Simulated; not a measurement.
**Zn₅O: a changed input and its effect**

System: Zn₅O (P6/mmm, 6 atoms in the cell).
Method of run A: DFT PBE, scalar-relativistic, plane waves, PAW, no spin polarisation.

The structure was made by a generator, so it may or may not be a known phase. Text and figures count atoms from 1; the logs count them from 0 in places.

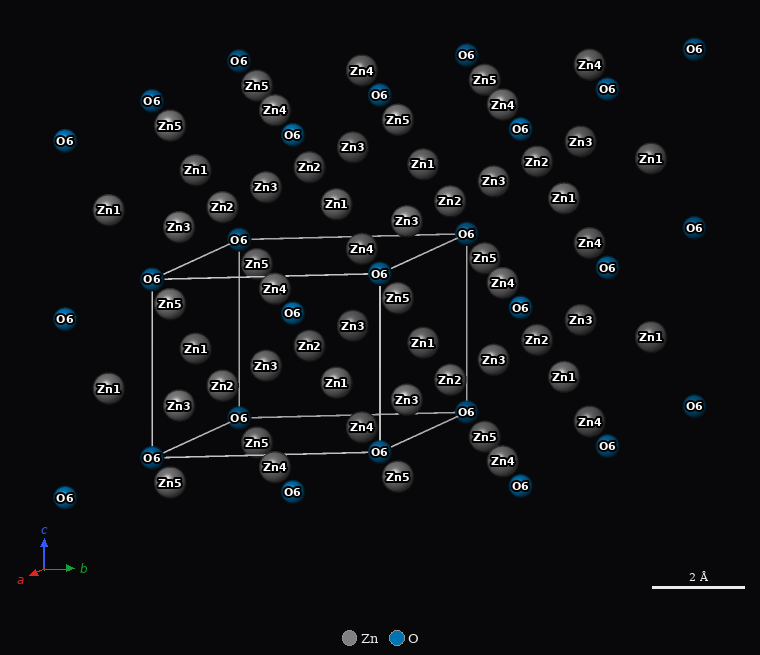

Fig. 1: The input geometry (ball-and-stick view of the cell of the calculation, repeated 2 × 2 × 2, seen slightly off an axis; atoms are numbered from 1 in the order of the input). An atom can appear more than once, as a periodic image.

### The input, run A
```yaml
crystal:
  lattice:
    - [5.0187618, 0.0, 0.0]
    - [-2.5093809, 4.34637521, 0.0]
    - [0.0, 0.0, 3.96662831]
  atoms:
    - { symbol: Zn, position: [0.5, 0.0, 0.5] }
    - { symbol: Zn, position: [0.5, 0.5, 0.5] }
    - { symbol: Zn, position: [0.0, 0.5, 0.5] }
    - { symbol: Zn, position: [0.33333333, 0.66666667, 0.0] }
    - { symbol: Zn, position: [0.66666667, 0.33333333, 0.0] }
    - { symbol: O, position: [0.0, 0.0, 0.0] }
basis:
  ecutwfc: 420
kpoints:
  mp_grid: { grid: [6, 6, 4] }
hamiltonian:
  xc: pbe
scf:
  occupations: { method: gaussian, width: 0.1 }
  lower_state_search: "off"
output:
  forces: true
  stress: true
  eigenvalues: true
```

Launched with:
```bash
dft run input.yaml --threads 1 --pin off --max-ram 2560MiB --backend cpu --events-out ev --progress --plain --runs-dir out
```

Hardware: 1 thread of Intel Xeon @ 2.50GHz (Skylake/Cascade Lake), 189 GiB of memory available, shared host.

### Output, shortened to warnings, some set-up lines, iterations and results (run A)
```
Basis set: ecut = 420 eV, 1687 PW (Γ), exchange–correlation on 72×72×54 points (8 copies of the dense FFT grid, shifted against one another)
Symmetry: 24 space group operations
k-points: 21 of 144
Initial density: superposition of atomic densities (neutral atoms: chi_scale 0, normalization atom), corrected by the library's trained network
[...]
SCF iter   1: F=—  HF=-17157.818379 eV  |F-HF|=—  |Δ(HF+E_count)|=         —  Δρ=1.66e-2  dr2=3.08e-1  ethr=1.77e-3  ⟨swp⟩=8.1  Hψ=4038  notcnv=0  defer=1
SCF iter   2: F=—  HF=-17157.793664 eV  |F-HF|=—  |Δ(HF+E_count)|=   2.47e-2  Δρ=7.97e-3  dr2=7.97e-2  ethr=4.67e-4  ⟨swp⟩=1.6  Hψ=1026  notcnv=0  defer=11
SCF iter   3: F=—  HF=-17157.806620 eV  |F-HF|=—  |Δ(HF+E_count)|=   1.30e-2  Δρ=9.72e-3  dr2=4.13e-2  ethr=1.21e-4  ⟨swp⟩=2.0  Hψ=1593  notcnv=0  defer=11
SCF iter   4: F=—  HF=-17157.785490 eV  |F-HF|=—  |Δ(HF+E_count)|=   2.11e-2  Δρ=1.87e-3  dr2=5.03e-3  ethr=6.26e-5  ⟨swp⟩=2.0  Hψ=1794  notcnv=0  defer=12
SCF iter   5: F=—  HF=-17157.785150 eV  |F-HF|=—  |Δ(HF+E_count)|=   3.40e-4  Δρ=3.63e-4  dr2=7.52e-5  ethr=7.63e-6  ⟨swp⟩=1.2  Hψ=813  notcnv=0  defer=12
SCF iter   6: F=—  HF=-17157.785163 eV  |F-HF|=—  |Δ(HF+E_count)|=   1.35e-5  Δρ=3.43e-4  dr2=6.48e-5  ethr=1.14e-7  ⟨swp⟩=2.0  Hψ=1501  notcnv=0  defer=12
SCF iter   7: F=—  HF=-17157.785138 eV  |F-HF|=—  |Δ(HF+E_count)|=   2.49e-5  Δρ=3.85e-5  dr2=1.17e-6  ethr=9.82e-8  ⟨swp⟩=2.0  Hψ=1411  notcnv=0  defer=12
SCF iter   8: F=-17157.785138 eV  HF=-17157.785139 eV  |F-HF|=6.15e-8  |Δ(HF+E_count)|=   2.70e-7  Δρ=1.02e-5  dr2=8.89e-8  ethr=1.52e-10  ⟨swp⟩=8.4  Hψ=4581  notcnv=0
SCF 1 converged in 8 iterations: F = -17157.785138 eV  dr2 = 8.89e-8
SCF converged after 8 iterations
Free energy (F): -17157.785138 eV
Harris-Foulkes:  -17157.785139 eV  (|F-HF|=6.15e-8)
Internal energy: -17157.758573 eV  (E = F + TS)
E sigma→0 (E₀):  -17157.771855 eV
Entropy (-TS):   -0.026566 eV (-4.428 meV/atom)
Fermi energy:    9.713357 eV
--- Per-component energies (eV) ---
  E_band       = 163.948823
  E_kinetic    = 828.875039
  E_local      = -8741.749555  (includes V_loc(G=0)·N_el)
  E_nonlocal   = 3097.050987
  E_hartree    = 3659.929853
  E_xc         = -764.030425
  E_vxc        = -359.159077  (∫ρ·V_xc dr)
  E_paw        = -9274.001446  (= ΣΔE_a)
  E_vpaw       = -1980.944771  (= ΣTr[D̂ρ^β])
  E_aug_tail   = 0.000446  (compensation charges beyond the density's cutoff)
  E_ewald      = -5963.833472
  E_smearing   = -0.026566  (= −TS)
  E_closure    = 0.000000  (closes the sum)
  Σ components = -17157.785138   (vs F -17157.785138, Δ=0.00e0)
--- Forces (eV/Å), atoms counted from 1 ---
  atom   1  Zn     0.00000000     0.00000000     0.00000000
  atom   2  Zn    -0.00000000     0.00000000     0.00000000
  atom   3  Zn     0.00000000     0.00000000     0.00000000
  atom   4  Zn     0.00000000    -0.00000000     0.00000000
  atom   5  Zn     0.00000000     0.00000000     0.00000000
  atom   6  O     -0.00000000     0.00000000     0.00000000
  max |Σ_I F_I| component: 2.00e-29 eV/Å
--- Stress (GPa, compression-positive) ---
        6.997953       0.000000       0.000000
        0.000000       6.997953       0.000000
        0.000000       0.000000      16.134740
  P = ⅓ Tr σ = 10.0435 GPa (100.435 kbar)
```

The input of run B differs as follows (lines with − go, lines with + come):
```diff
-    - { symbol: O, position: [0.0, 0.0, 0.0] }
+    - { symbol: O, position: [0.0, 0.0, 0.0], spin: 1.0 }
+  populations: true
+magnetization:
+  spin_polarized: true
```

How does run B compare with run A?

With the same functional and potentials, run B lies 2.0 meV per atom lower. With spin allowed, the absolute moment of the cell comes to 0.63 μB. Exchange favours parallel spins in the open shell, so the polarised state lies below the unpolarised one. The SCF takes 19 iterations against 8. On the same kind of shared host run B took about 3.3 times as long.

### Output, shortened to warnings, some set-up lines, iterations and results (run B)
```
Basis set: ecut = 420 eV, 1687 PW (Γ), exchange–correlation on 72×72×54 points (8 copies of the dense FFT grid, shifted against one another)
Symmetry: 24 space group operations
k-points: 21 of 144
[...]
SCF iter   1: F=—  HF=-17161.680527 eV  |F-HF|=—  |Δ(HF+E_count)|=         —  Δρ=9.43e-2 (↑8.35e-2 ↓9.43e-2)  dr2=4.14e1  dr2_m=3.33e-2  M=1.404 μB ∫|m|=1.431 μB  β_m=1.00  …
SCF iter   2: F=—  HF=-17157.916268 eV  |F-HF|=—  |Δ(HF+E_count)|=    3.76e0  Δρ=3.72e-2 (↑1.67e-2 ↓3.72e-2)  dr2=1.76e0  dr2_m=1.92e-1  M=0.736 μB ∫|m|=0.829 μB  β_m=0.30  …
SCF iter   3: F=—  HF=-17157.789997 eV  |F-HF|=—  |Δ(HF+E_count)|=   1.26e-1  Δρ=1.16e-2 (↑1.13e-2 ↓1.16e-2)  dr2=3.47e-1  dr2_m=3.11e-2  M=0.903 μB ∫|m|=0.991 μB  β_m=0.30  …
SCF iter   4: F=—  HF=-17157.775979 eV  |F-HF|=—  |Δ(HF+E_count)|=   1.40e-2  Δρ=9.99e-3 (↑9.99e-3 ↓3.53e-3)  dr2=1.67e-1  dr2_m=1.84e-2  M=0.903 μB ∫|m|=0.988 μB  β_m=0.30  …
SCF iter   5: F=—  HF=-17157.766234 eV  |F-HF|=—  |Δ(HF+E_count)|=   9.74e-3  Δρ=8.61e-3 (↑6.43e-3 ↓8.61e-3)  dr2=2.91e-2  dr2_m=3.72e-2  M=0.782 μB ∫|m|=0.870 μB  β_m=0.30  …
[... 10 lines ...]
SCF iter  16: F=—  HF=-17157.797257 eV  |F-HF|=—  |Δ(HF+E_count)|=   1.15e-7  Δρ=1.41e-5 (↑7.19e-6 ↓1.41e-5)  dr2=5.67e-7  dr2_m=1.61e-8  M=0.591 μB ∫|m|=0.624 μB  β_m=0.72  …
SCF iter  17: F=—  HF=-17157.797257 eV  |F-HF|=—  |Δ(HF+E_count)|=   1.66e-9  Δρ=6.70e-6 (↑3.10e-6 ↓6.70e-6)  dr2=1.18e-7  dr2_m=4.49e-9  M=0.591 μB ∫|m|=0.624 μB  β_m=0.86  …
SCF iter  18: F=-17157.797257 eV  HF=-17157.797257 eV  |F-HF|=3.24e-9  |Δ(HF+E_count)|=   5.07e-9  Δρ=1.98e-6 (↑6.51e-7 ↓1.98e-6)  dr2=5.96e-9  dr2_m=7.65e-10  M=0.591 μB …
SCF iter  19: F=-17157.797257 eV  HF=-17157.797257 eV  |F-HF|=1.94e-9  |Δ(HF+E_count)|=   1.36e-9  Δρ=9.60e-7 (↑8.57e-7 ↓9.60e-7)  dr2=1.05e-9  dr2_m=2.33e-10  M=0.591 μB …
SCF 1 converged in 19 iterations: F = -17157.797257 eV  dr2 = 1.05e-9
SCF converged after 19 iterations
Magnetization: 0.5913 μB (33.2956 up, 32.7044 down)
Absolute magnetization: 0.6252 μB (∫|ρ↑−ρ↓|, with the PAW one-centre terms)
Spin contamination: 0.0183 ħ² per cell (⟨S²⟩ above its minimum at these occupations)
Per-site moments (μB) at R_I (Å): [(0.02361675160380748, 1.0131500946488352), (0.023616751603807603, 1.0131500946488352), (0.023616751603807638, 1.0131500946488352), (0.018441077748280313, 1.0131500946488352), (0.018441077748280427, 1.0131500946488352), (0.42437177670477816, 1.195253183347151)]
Free energy (F): -17157.797257 eV
Harris-Foulkes:  -17157.797257 eV  (|F-HF|=1.94e-9)
Internal energy: -17157.780394 eV  (E = F + TS)
E sigma→0 (E₀):  -17157.788825 eV
Entropy (-TS):   -0.016862 eV (-2.810 meV/atom)
Fermi energy:    9.742687 eV
--- Per-component energies (eV) ---
  E_band       = 164.517329
  E_kinetic    = 828.897912
  E_local      = -8742.343852  (includes V_loc(G=0)·N_el)
  E_nonlocal   = 3097.014466
  E_hartree    = 3660.537113
  E_xc         = -764.060036
  E_vxc        = -359.209281  (∫ρ·V_xc dr)
  E_paw        = -9273.992970  (= ΣΔE_a)
  E_vpaw       = -1980.919860  (= ΣTr[D̂ρ^β])
  E_aug_tail   = 0.000445  (compensation charges beyond the density's cutoff)
  E_ewald      = -5963.833472
  E_smearing   = -0.016862  (= −TS)
  E_closure    = 0.000000  (closes the sum)
  Σ components = -17157.797257   (vs F -17157.797257, Δ=0.00e0)
--- Forces (eV/Å), atoms counted from 1 ---
  atom   1  Zn    -0.00000000    -0.00000000     0.00000000
  atom   2  Zn    -0.00000000     0.00000000     0.00000000
  atom   3  Zn    -0.00000000     0.00000000     0.00000000
  atom   4  Zn     0.00000000    -0.00000000     0.00000000
  atom   5  Zn     0.00000000     0.00000000     0.00000000
  atom   6  O     -0.00000000     0.00000000     0.00000000
  max |Σ_I F_I| component: 1.68e-29 eV/Å
--- Stress (GPa, compression-positive) ---
        6.780107      -0.000000       0.000000
       -0.000000       6.780107       0.000000
        0.000000       0.000000      16.676191
  P = ⅓ Tr σ = 10.0788 GPa (100.788 kbar)
--- Löwdin populations: 6 sites ---
  site symbol       q [e]    m [muB]
     0     Zn     11.4181     0.0424
     1     Zn     11.4181     0.0424
     2     Zn     11.4181     0.0424
     3     Zn     11.4003     0.0199
     4     Zn     11.4003     0.0199
     5      O      6.9732     0.4000
  spilling = 0.029877 (of n_electrons = 66.000000)
```

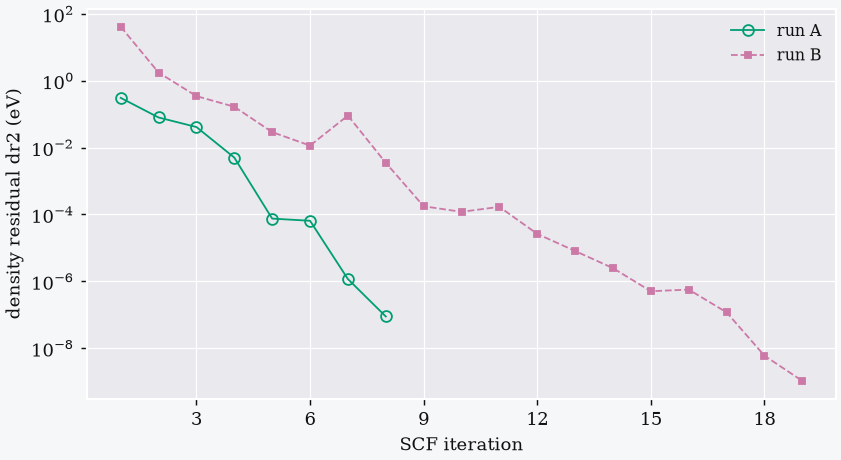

Fig. 2: Convergence of the two runs: density residual dr2 against the SCF iteration. Run A takes 8 iterations in all, and run B takes 19.

### The two runs side by side

| quantity | run A | run B |
| --- | --- | --- |
| outcome | converged | converged |
| free energy per atom (eV) | −2859.6309 | −2859.6329 |
| energy per atom, smearing taken to zero (eV) | −2859.6286 | −2859.6315 |
| gap on the mesh (eV) | 0.00 | 0.00 |
| pressure (GPa) | 10.04 | 10.08 |
| largest force (eV/Å) | 0.000 | 0.000 |
| SCF iterations | 8 | 19 |
| irreducible k-points | 21 | 21 |
| plane waves at Γ | 1687 | 1687 |
| net moment of the cell (μB) | – | 0.59 |
| absolute moment of the cell (μB) | – | 0.63 |
| wall time (shared host) | 11 s | 37 s |
